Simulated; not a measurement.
# Ir: a line through a two-coordinate scan

How does the energy of Ir (P6_3/mmc, No. 194; 2 atoms in the cell) vary with total spin moment of the cell, held fixed, at volume per atom = 13.90 Å³?

This is Ir in the hcp structure; at room conditions it is fcc.

Computed with an electronic-structure code (DFT LDA, scalar-relativistic, plane waves, PAW, unless a step's input says otherwise).

20 further runs of the same task are left out: 20 set aside as unsound or not needed.

## (1) Starting point

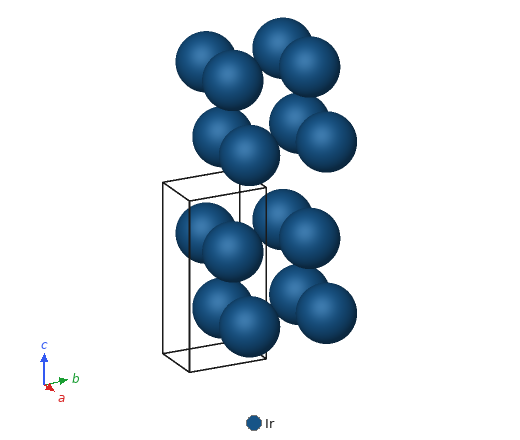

Start, viewed slightly off an axis; iridium blue. 2×2×2 cells are drawn.

As a file:

```cif
data_structure
_symmetry_space_group_name_H-M 'P6_3/mmc'
_symmetry_Int_Tables_number 194
_cell_length_a 2.7052
_cell_length_b 2.7052
_cell_length_c 4.3862
_cell_angle_alpha 90.000
_cell_angle_beta 90.000
_cell_angle_gamma 120.000
_cell_volume 27.80
loop_
_atom_site_label
_atom_site_type_symbol
_atom_site_symmetry_multiplicity
_atom_site_Wyckoff_symbol
_atom_site_fract_x
_atom_site_fract_y
_atom_site_fract_z
_atom_site_occupancy
Ir1 Ir 2 c 0.66667 0.33333 0.75000 1
```

It goes back to an entry of the Materials Project, which need not be the stable form.

This cell was relaxed beforehand with the same method: volume 13.90 Å³/atom, gap on the mesh none (metal).

## (2) What is varied

The energy is mapped over volume and a fixed ferromagnetic moment.

The axes are (1) volume per atom: 7 values from 11.40 to 16.40 Å³; (2) total spin moment of the cell, held fixed: 9 values from 0.0 to 1.6 μB.

Nothing else is relaxed (shape and fractional coordinates fixed). Points are written as (first, second).

## (3) Point (13.90 Å³, 0.0 μB)

The input, input.yaml:

```yaml
crystal:
  lattice:
    - [2.7052421934, 0.0, 0.0]
    - [-1.3526210967, 2.3428084629, 0.0]
    - [0.0, 0.0, 4.3862377053]
  atoms:
    - { symbol: Ir, position: [0.6666666667, 0.3333333333, 0.75] }
    - { symbol: Ir, position: [0.3333333333, 0.6666666667, 0.25] }
basis:
  ecutwfc: 420
kpoints:
  mp_grid: { grid: [21, 21, 12] }
hamiltonian:
  xc: lda
  pseudopotentials: { kind: paw, paw: { folder: soft_1 } }
scf:
  occupations: { method: gaussian, width: 0.15 }
  lower_state_search: "off"
output:
  forces: true
  stress: true
  eigenvalues: true
```

On the command line:

```sh
dft run input.yaml --threads 2 --pin off --max-ram 4096MiB --backend cpu --events-out ev --progress --plain --runs-dir out
```

Standard output (excerpt; [...] marks lines left out):

```text
Warning: <dir> the record states the generating functional pbe (its physics header spells it `PBE`), which answers neither for hamiltonian.xc's functional nor for the lda family's — results may be inconsistent (PPs are generated against a specific XC)
Warning: RAYON_NUM_THREADS=2 ignored (pool sized by the plan → 2); use --threads N
[...]
Pseudopotentials: kind: paw
Pseudopotential: Ir, paw, valence charge 17, recommended cutoff 420 eV (normal), <dir>
Functional definition: SPW92
[...]
Crystal: 2 atoms, lattice volume = 27.799 Å³
Basis set: ecut = 420 eV, 549 PW (Γ)
Bands: 21, of which v1, the nominal top of the filled ones, is band 17 counted from 1 (16 counted from 0)
Symmetry: 24 space group operations
Space group: P63/mmc (ITA 194), of the structure as read, at distance tolerance 3.0e-5 Å
k-points: 336 of 5292
[...]
SCF iter   1: F=—  HF=-23329.145265 eV  |F-HF|=—  |Δ(HF+E_count)|=         —  Δρ=4.47e-2  dr2=4.82e-1  ethr=3.10e-3  ⟨swp⟩=4.5  Hψ=27335  notcnv=0
[...]
SCF iter   6: F=-23328.961925 eV  HF=-23328.961925 eV  |F-HF|=4.20e-9  |Δ(HF+E_count)|=   8.94e-9  Δρ=6.88e-6  dr2=6.79e-9  ethr=2.27e-10  ⟨swp⟩=2.4  Hψ=25456  notcnv=0
[...]
SCF converged after 6 iterations
Free energy (F): -23328.961925 eV
[...]
E sigma→0 (E₀):  -23328.949992 eV
Entropy (-TS):   -0.023866 eV (-11.933 meV/atom)
Fermi energy:    26.154340 eV
[...]
--- Forces (eV/Å), atoms counted from 1 ---
  atom   1  Ir     0.00000000    -0.00000000     0.00000000
  atom   2  Ir     0.00000000     0.00000000     0.00000000
[...]
--- Stress (GPa, compression-positive) ---
       -0.082915       0.000000       0.000000
        0.000000      -0.082915       0.000000
        0.000000       0.000000       0.361214
  P = ⅓ Tr σ = 0.0651 GPa (0.651 kbar)
--- Band table (eV; the first three rows and the last of 336) ---
  k-point 0: bands = ["-67.0250", "-66.9512", "-24.2100", "-23.4661", "-23.4661", "-23.3516", "-23.3427", "-23.3427", "14.6720", "17.7236", "22.0572", "22.1583", "22.1583", "22.8418", "22.8418", "23.6751", "23.6751", "25.2879", "26.4297", "26.4297", "33.3333"]
[...]
```

Wall time 7.7 s (2 threads of Arm Neoverse N1, shared host); peak memory 0.41 GiB.

## (4) The run at (13.90 Å³, 0.2 μB)

Edit input.yaml of step 3 so:

```diff
@@ -6,4 +6,4 @@
   atoms:
-    - { symbol: Ir, position: [0.6666666667, 0.3333333333, 0.75] }
-    - { symbol: Ir, position: [0.3333333333, 0.6666666667, 0.25] }
+    - { symbol: Ir, position: [0.6666666667, 0.3333333333, 0.75], spin: 0.1 }
+    - { symbol: Ir, position: [0.3333333333, 0.6666666667, 0.25], spin: 0.1 }
 basis:
@@ -22 +22,6 @@
   eigenvalues: true
+  populations: true
+magnetization:
+  spin_polarized: true
+  initial_magnetization: 0.2
+  spin_locking: { lock_magnetization: hard }
```

On the command line:

```sh
dft run input.yaml --threads 2 --pin off --max-ram 4096MiB --backend cpu --events-out ev --progress --plain --runs-dir out
```

Standard output (excerpt; [...] marks lines left out):

```text
[...]
SCF converged after 8 iterations
Stability checked in part: among states of this total moment the steps that led to this state did not find it unstable. No probe was made; neither looks for a lower state of another moment (fixed_total_moment; see scf.lower_state_search)
Magnetization: 0.2000 μB (17.1000 up, 16.9000 down)
Absolute magnetization: 0.2001 μB (∫|ρ↑−ρ↓|, with the PAW one-centre terms)
Spin contamination: 0.0000 ħ² per cell (⟨S²⟩ above its minimum at these occupations)
Per-site moments (μB) at R_I (Å): [(0.09397954221181201, 1.1106301407942645), (0.09397954221181218, 1.1106301407942645)]
Free energy (F): -23328.955647 eV
[...]
E sigma→0 (E₀):  -23328.943239 eV
Entropy (-TS):   -0.024816 eV (-12.408 meV/atom)
Fermi energy:    26.151819 (↑ 26.214028, ↓ 26.089611) eV
[...]
--- Forces (eV/Å), atoms counted from 1 ---
  atom   1  Ir    -0.00000000    -0.00000000     0.00000000
  atom   2  Ir    -0.00000000     0.00000000     0.00000000
[...]
--- Stress (GPa, compression-positive) ---
        0.066019       0.000000       0.000000
        0.000000       0.066019       0.000000
        0.000000       0.000000       0.377193
  P = ⅓ Tr σ = 0.1697 GPa (1.697 kbar)
--- Band table (eV; the first three rows and the last of 672) ---
  k-point 0 ↑: bands = ["-67.0493", "-66.9755", "-24.2396", "-23.4948", "-23.4948", "-23.3814", "-23.3714", "-23.3714", "14.6577", "17.7019", "22.0283", "22.1308", "22.1308", "22.8135", "22.8135", "23.6454", "23.6454", "25.2761", "26.3984", "26.3984", "33.3073", "39.8023"]
[...]
--- Löwdin populations: 2 sites ---
  site symbol       q [e]    m [muB]
     0     Ir     16.7971     0.0996
     1     Ir     16.7971     0.0996
  spilling = 0.011934 (of n_electrons = 34.000000)
```

It took 23 s on 2 threads of Arm Neoverse N1, shared host; peak memory 0.52 GiB.

## (5) Point (13.90 Å³, 0.4 μB)

Edit input.yaml of step 4 so:

```diff
@@ -6,4 +6,4 @@
   atoms:
-    - { symbol: Ir, position: [0.6666666667, 0.3333333333, 0.75], spin: 0.1 }
-    - { symbol: Ir, position: [0.3333333333, 0.6666666667, 0.25], spin: 0.1 }
+    - { symbol: Ir, position: [0.6666666667, 0.3333333333, 0.75], spin: 0.2 }
+    - { symbol: Ir, position: [0.3333333333, 0.6666666667, 0.25], spin: 0.2 }
 basis:
@@ -25,3 +25,3 @@
   spin_polarized: true
-  initial_magnetization: 0.2
+  initial_magnetization: 0.4
   spin_locking: { lock_magnetization: hard }
```

On the command line:

```sh
dft run input.yaml --threads 2 --pin off --max-ram 4096MiB --backend cpu --events-out ev --progress --plain --runs-dir out
```

Standard output (excerpt; [...] marks lines left out):

```text
[...]
SCF converged after 8 iterations
Stability checked in part: among states of this total moment the steps that led to this state did not find it unstable. No probe was made; neither looks for a lower state of another moment (fixed_total_moment; see scf.lower_state_search)
Magnetization: 0.4000 μB (17.2000 up, 16.8000 down)
Absolute magnetization: 0.4002 μB (∫|ρ↑−ρ↓|, with the PAW one-centre terms)
Spin contamination: 0.0001 ħ² per cell (⟨S²⟩ above its minimum at these occupations)
Per-site moments (μB) at R_I (Å): [(0.18809757121792295, 1.1106301407942645), (0.18809757121792298, 1.1106301407942645)]
Free energy (F): -23328.937345 eV
[...]
E sigma→0 (E₀):  -23328.924261 eV
Entropy (-TS):   -0.026168 eV (-13.084 meV/atom)
Fermi energy:    26.144207 (↑ 26.264403, ↓ 26.024011) eV
[...]
--- Forces (eV/Å), atoms counted from 1 ---
  atom   1  Ir    -0.00000000    -0.00000000     0.00000000
  atom   2  Ir     0.00000000     0.00000000     0.00000000
[...]
--- Stress (GPa, compression-positive) ---
        0.482034      -0.000000       0.000000
        0.000000       0.482034       0.000000
        0.000000       0.000000       0.410381
  P = ⅓ Tr σ = 0.4581 GPa (4.581 kbar)
--- Band table (eV; the first three rows and the last of 672) ---
  k-point 0 ↑: bands = ["-67.0722", "-66.9984", "-24.2686", "-23.5220", "-23.5220", "-23.4106", "-23.3986", "-23.3986", "14.6435", "17.6811", "22.0002", "22.1044", "22.1044", "22.7864", "22.7864", "23.6157", "23.6157", "25.2641", "26.3673", "26.3673", "33.2818", "39.7908"]
[...]
--- Löwdin populations: 2 sites ---
  site symbol       q [e]    m [muB]
     0     Ir     16.7973     0.1993
     1     Ir     16.7973     0.1993
  spilling = 0.011925 (of n_electrons = 34.000000)
```

Run time: 26 s. Hardware: 2 threads of Arm Neoverse N1, shared host; peak memory 0.52 GiB.

## (6) Grid point (13.90 Å³, 0.6 μB)

Edit input.yaml of step 5 so:

```diff
@@ -6,4 +6,4 @@
   atoms:
-    - { symbol: Ir, position: [0.6666666667, 0.3333333333, 0.75], spin: 0.2 }
-    - { symbol: Ir, position: [0.3333333333, 0.6666666667, 0.25], spin: 0.2 }
+    - { symbol: Ir, position: [0.6666666667, 0.3333333333, 0.75], spin: 0.3 }
+    - { symbol: Ir, position: [0.3333333333, 0.6666666667, 0.25], spin: 0.3 }
 basis:
@@ -25,3 +25,3 @@
   spin_polarized: true
-  initial_magnetization: 0.4
+  initial_magnetization: 0.6
   spin_locking: { lock_magnetization: hard }
```

On the command line:

```sh
dft run input.yaml --threads 2 --pin off --max-ram 4096MiB --backend cpu --events-out ev --progress --plain --runs-dir out
```

Standard output (excerpt; [...] marks lines left out):

```text
Warning: <dir> the record states the generating functional pbe (its physics header spells it `PBE`), which answers neither for hamiltonian.xc's functional nor for the lda family's — results may be inconsistent (PPs are generated against a specific XC)
Warning: output.stress: scf.convergence.dr2_threshold = 1e-7 eV (the SCF's general default) is looser than the 2e-10 eV advised for a printed stress (1e-10 eV for each atom of the cell: 2). What an SCF threshold leaves in a stress goes as its square root, and in the free energy as the [...]
Warning: RAYON_NUM_THREADS=2 ignored (pool sized by the plan → 2); use --threads N
[...]
Pseudopotentials: kind: paw
Pseudopotential: Ir, paw, valence charge 17, recommended cutoff 420 eV (normal), <dir>
Functional definition: SPW92
[...]
Crystal: 2 atoms, lattice volume = 27.799 Å³
Basis set: ecut = 420 eV, 549 PW (Γ)
Bands: 22, of which v1, the nominal top of the filled ones, is band 17 counted from 1 (16 counted from 0)
Symmetry: 24 space group operations
Space group: P63/mmc (ITA 194), of the structure as read, at distance tolerance 3.0e-5 Å
[...]
Magnetization: 0.6000 μB (17.3000 up, 16.7000 down)
Absolute magnetization: 0.6003 μB (∫|ρ↑−ρ↓|, with the PAW one-centre terms)
Spin contamination: 0.0001 ħ² per cell (⟨S²⟩ above its minimum at these occupations)
Per-site moments (μB) at R_I (Å): [(0.2822458880033886, 1.1106301407942645), (0.2822458880033886, 1.1106301407942645)]
Free energy (F): -23328.907646 eV
[...]
E sigma→0 (E₀):  -23328.894399 eV
Entropy (-TS):   -0.026494 eV (-13.247 meV/atom)
Fermi energy:    26.131087 (↑ 26.308096, ↓ 25.954078) eV
[...]
--- Forces (eV/Å), atoms counted from 1 ---
  atom   1  Ir     0.00000000    -0.00000000     0.00000000
  atom   2  Ir     0.00000000     0.00000000     0.00000000
[...]
--- Stress (GPa, compression-positive) ---
        1.076744      -0.000000       0.000000
        0.000000       1.076744       0.000000
        0.000000       0.000000       0.572273
  P = ⅓ Tr σ = 0.9086 GPa (9.086 kbar)
--- Band table (eV; the first three rows and the last of 672) ---
[... band rows left out ...]
[...]
--- Löwdin populations: 2 sites ---
  site symbol       q [e]    m [muB]
     0     Ir     16.7975     0.2991
     1     Ir     16.7975     0.2991
  spilling = 0.011914 (of n_electrons = 34.000000)
```

It took 25 s on 2 threads of Arm Neoverse N1, shared host; peak memory 0.52 GiB.

## (7) Point (13.90 Å³, 0.8 μB)

Edit input.yaml of step 6 so:

```diff
@@ -6,4 +6,4 @@
   atoms:
-    - { symbol: Ir, position: [0.6666666667, 0.3333333333, 0.75], spin: 0.3 }
-    - { symbol: Ir, position: [0.3333333333, 0.6666666667, 0.25], spin: 0.3 }
+    - { symbol: Ir, position: [0.6666666667, 0.3333333333, 0.75], spin: 0.4 }
+    - { symbol: Ir, position: [0.3333333333, 0.6666666667, 0.25], spin: 0.4 }
 basis:
@@ -25,3 +25,3 @@
   spin_polarized: true
-  initial_magnetization: 0.6
+  initial_magnetization: 0.8
   spin_locking: { lock_magnetization: hard }
```

On the command line:

```sh
dft run input.yaml --threads 2 --pin off --max-ram 4096MiB --backend cpu --events-out ev --progress --plain --runs-dir out
```

Standard output (excerpt; [...] marks lines left out):

```text
Warning: <dir> the record states the generating functional pbe (its physics header spells it `PBE`), which answers neither for hamiltonian.xc's functional nor for the lda family's — results may be inconsistent (PPs are generated against a specific XC)
Warning: output.stress: scf.convergence.dr2_threshold = 1e-7 eV (the SCF's general default) is looser than the 2e-10 eV advised for a printed stress (1e-10 eV for each atom of the cell: 2). What an SCF threshold leaves in a stress goes as its square root, and in the free energy as the [...]
Warning: RAYON_NUM_THREADS=2 ignored (pool sized by the plan → 2); use --threads N
[...]
Pseudopotentials: kind: paw
Pseudopotential: Ir, paw, valence charge 17, recommended cutoff 420 eV (normal), <dir>
Functional definition: SPW92
[...]
Crystal: 2 atoms, lattice volume = 27.799 Å³
Basis set: ecut = 420 eV, 549 PW (Γ)
Bands: 22, of which v1, the nominal top of the filled ones, is band 17 counted from 1 (16 counted from 0)
Symmetry: 24 space group operations
Space group: P63/mmc (ITA 194), of the structure as read, at distance tolerance 3.0e-5 Å
[...]
Magnetization: 0.8000 μB (17.4000 up, 16.6000 down)
Absolute magnetization: 0.8004 μB (∫|ρ↑−ρ↓|, with the PAW one-centre terms)
Spin contamination: 0.0002 ħ² per cell (⟨S²⟩ above its minimum at these occupations)
Per-site moments (μB) at R_I (Å): [(0.37627433721455167, 1.1106301407942645), (0.37627433721455145, 1.1106301407942645)]
Free energy (F): -23328.866423 eV
[...]
E sigma→0 (E₀):  -23328.853097 eV
Entropy (-TS):   -0.026650 eV (-13.325 meV/atom)
Fermi energy:    26.114134 (↑ 26.349492, ↓ 25.878777) eV
[...]
--- Forces (eV/Å), atoms counted from 1 ---
  atom   1  Ir    -0.00000000    -0.00000000     0.00000000
  atom   2  Ir    -0.00000000     0.00000000     0.00000000
[...]
--- Stress (GPa, compression-positive) ---
        1.754032      -0.000000       0.000000
        0.000000       1.754032       0.000000
        0.000000       0.000000       1.088660
  P = ⅓ Tr σ = 1.5322 GPa (15.322 kbar)
--- Band table (eV; the first three rows and the last of 672) ---
[... band rows left out ...]
[...]
--- Löwdin populations: 2 sites ---
  site symbol       q [e]    m [muB]
     0     Ir     16.7977     0.3988
     1     Ir     16.7977     0.3988
  spilling = 0.011901 (of n_electrons = 34.000000)
```

Run time: 24 s. Hardware: 2 threads of Arm Neoverse N1, shared host; peak memory 0.52 GiB.

[end of part 1 of 2]
